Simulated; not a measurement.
Run report: Al2Ga2As4CO, single-point calculation (part 1 of 2)

- system: Al2Ga2As4CO (slab, 10 atoms in the cell)
- method: DFT PBE+D3(BJ), scalar-relativistic, plane waves, PAW, PAW set soft_1, no spin polarisation

The structure derives from a Materials Project entry.

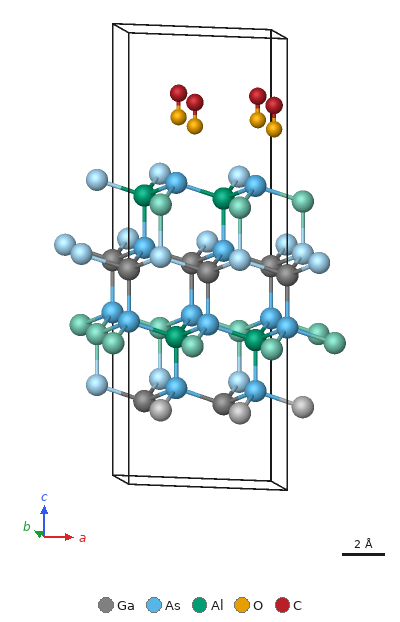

**Figure 1.** The structure (ball-and-stick view of the 2 × 1 repeat of the cell, with the vacuum cut short, seen slightly off an axis; neighbours outside the cell are drawn fainter). An atom can appear more than once, as a periodic image.

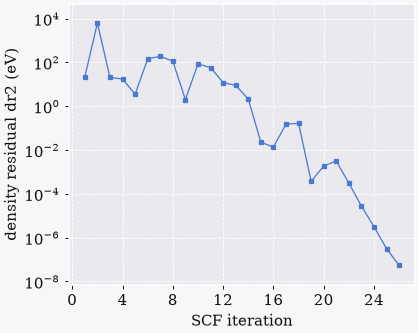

**Figure 2.** Convergence of the self-consistent field: density residual dr2 against the SCF iteration. The residual falls unevenly and jumps up by a factor of two or more 5 times on the way down.

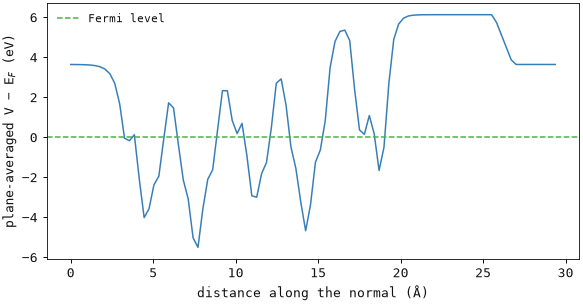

**Figure 3.** Plane average of the electrostatic potential energy of an electron across the cell, from the Fermi level. The vacuum level lies 6.14 eV above the Fermi level on the upper side and 3.65 eV on the lower.

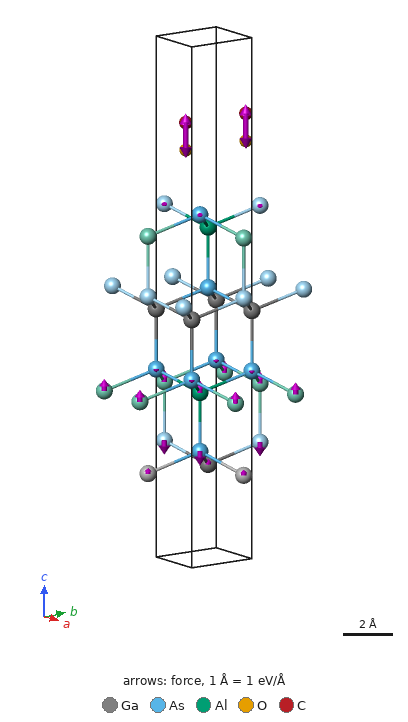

**Figure 4.** Forces on the atoms as pink arrows (ball-and-stick view of the cell of the calculation, with the vacuum cut short, seen slightly off an axis; neighbours outside the cell are drawn fainter); the smallest are left out. The largest act on O9 (1.55 eV/Å); C10 (1.49 eV/Å); As2 (0.60 eV/Å); Al3 (0.50 eV/Å). Atoms are counted from 1 in the order of the input and aren't labelled in the picture. The geometry is not a stationary point of this energy.

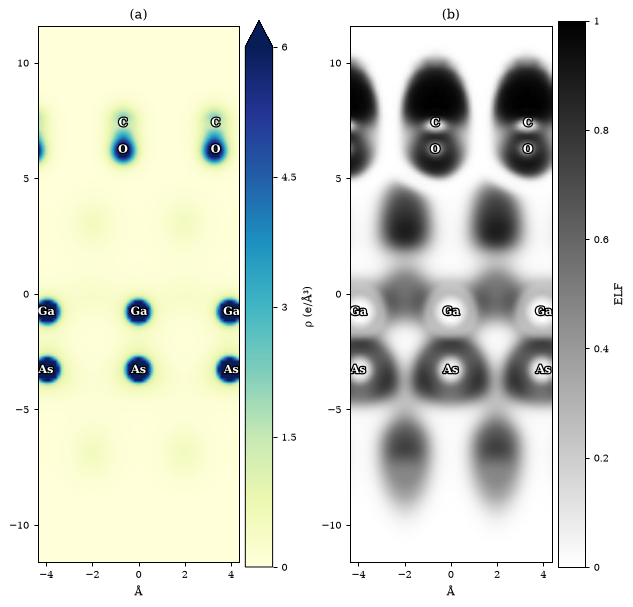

**Figure 5.** (a) valence pseudo-density; (b) electron localisation function on the (010) plane of the calculation cell, a cut from vacuum to vacuum. Atoms in the plane: As, Ga, O and C. C–O (1.15 Å): ρ is about 4 e/Å³ halfway; the ELF peaks at about 0.85 between the atoms (inside overlapping PAW spheres, so only a guide) (a double or triple bond). Ga–As (2.52 Å): the density is about 0.44 e/Å³ at the midpoint; the ELF peaks at about 0.75 between the atoms (a shared electron pair). The density dies away to nearly zero in the vacuum. The strong features right at Ga lie inside the PAW spheres (semicore, d or f shells) and say nothing about bonding. Core electrons are frozen (PAW), so the fields are smoothed inside the atomic spheres.

The input that produced these results follows, with the program's output.

### Input file
```yaml
crystal:
  lattice:
    - [4.0106007641, 0.0, 0.0]
    - [-2.0053003821, 3.4732821462, 0.0]
    - [0.0, 0.0, 29.669743956]
  atoms:
    - { symbol: Ga, position: [0.3333333333, 0.6666666667, 0.1348174762] }
    - { symbol: As, position: [0.6666666667, 0.3333333333, 0.162721339] }
    - { symbol: Al, position: [0.6666666667, 0.3333333333, 0.245418319] }
    - { symbol: As, position: [0.0, 0.0, 0.2725183859] }
    - { symbol: Ga, position: [0.0, 0.0, 0.3573576615] }
    - { symbol: As, position: [0.3333333333, 0.6666666667, 0.384049748] }
    - { symbol: Al, position: [0.3333333333, 0.6666666667, 0.4690105221] }
    - { symbol: As, position: [0.6666666667, 0.3333333333, 0.4961196827] }
    - { symbol: O, position: [0.8333333333, 1.0, 0.5938623529] }
    - { symbol: C, position: [0.8333333333, 1.0, 0.6326223773] }
basis:
  ecutwfc: 420
kpoints:
  mp_grid: { grid: [9, 9, 1] }
hamiltonian:
  xc: pbe
  pseudopotentials: { kind: paw, paw: { folder: soft_1 } }
  dispersion: d3bj
scf:
  occupations: { method: gaussian, width: 0.05 }
output:
  forces: true
  eigenvalues: true
  write_density: true
  write_potential: true
  elf: true
  volumetric_format: npy
efield:
  axis: 3
  dipole_correction: true
  ramp_width: 0.04
```

Launched with:
```bash
dft run input.yaml --threads 1 --pin off --max-ram 3072MiB --backend cpu --events-out ev --progress --plain --runs-dir out
```

### What the program printed
```
Engine: dft, aarch64-unknown-linux-gnu
Pseudopotentials: kind: paw
Pseudopotential: Ga, paw, valence charge 13, recommended cutoff 420 eV (normal), [file]
Pseudopotential: As, paw, valence charge 15, recommended cutoff 420 eV (normal), [file]
Pseudopotential: Al, paw, valence charge 3, recommended cutoff 420 eV (normal), [file]
Pseudopotential: O, paw, valence charge 6, recommended cutoff 420 eV (normal), [file]
Pseudopotential: C, paw, valence charge 4, recommended cutoff 420 eV (normal), [file]
Functional definition: PBE
  parameter kappa = 0.804
  parameter beta = 0.06672455060314922
  exchange = pbe_x(kappa = kappa, mu = beta*pi^2/3)
  correlation = pbe_c(beta = beta)
Crystal: 10 atoms, lattice volume = 413.298 Å³
Basis set: ecut = 420 eV, 8115 PW (Γ), exchange–correlation on 54×54×400 points (8 copies of the dense FFT grid, shifted against one another)
Bands: 62, of which v1, the nominal top of the filled ones, is band 51 counted from 1 (50 counted from 0)
Symmetry: 1 space group operations
Space group: P1 (ITA 1), of the structure as read, at distance tolerance 7.4e-5 Å
k-points: 41 of 81 (time reversal used)
Non-local potential: Ga, projectors of the file, l = 0: 2, l = 1: 2, l = 2: 3, l = 3: 1
Non-local potential: As, projectors of the file, l = 0: 2, l = 1: 2, l = 2: 3, l = 3: 1
Non-local potential: Al, projectors of the file, l = 0: 2, l = 1: 2, l = 2: 1
Non-local potential: O, projectors of the file, l = 0: 2, l = 1: 2, l = 2: 1
Non-local potential: C, projectors of the file, l = 0: 2, l = 1: 2, l = 2: 1
PAW form: soft (Blöchl's): semilocal exchange-correlation on the pseudo side does not see the compensation charge
PAW one-centre angular grid: Ga, 590 points (default); XC on 64 Gauss nodes
PAW one-centre angular grid: As, 590 points (default); XC on 64 Gauss nodes
PAW one-centre angular grid: Al, 110 points (default); XC on 64 Gauss nodes
PAW one-centre angular grid: O, 110 points (default); XC on 64 Gauss nodes
PAW one-centre angular grid: C, 110 points (default); XC on 64 Gauss nodes
Initial wavefunctions: pseudopotential atomic-orbital guess
Functional: x = pbe(κ = 0.804, μ = 0.2195149727645171), c = pbe(β = 0.06672455060314922)
```

The PBE+D3(BJ) single point behind this (10 atoms in its input) took 9.5 min of wall time on one thread of Arm Neoverse N1, with a peak memory of 1 GiB. The host was shared, and the program was a development build.
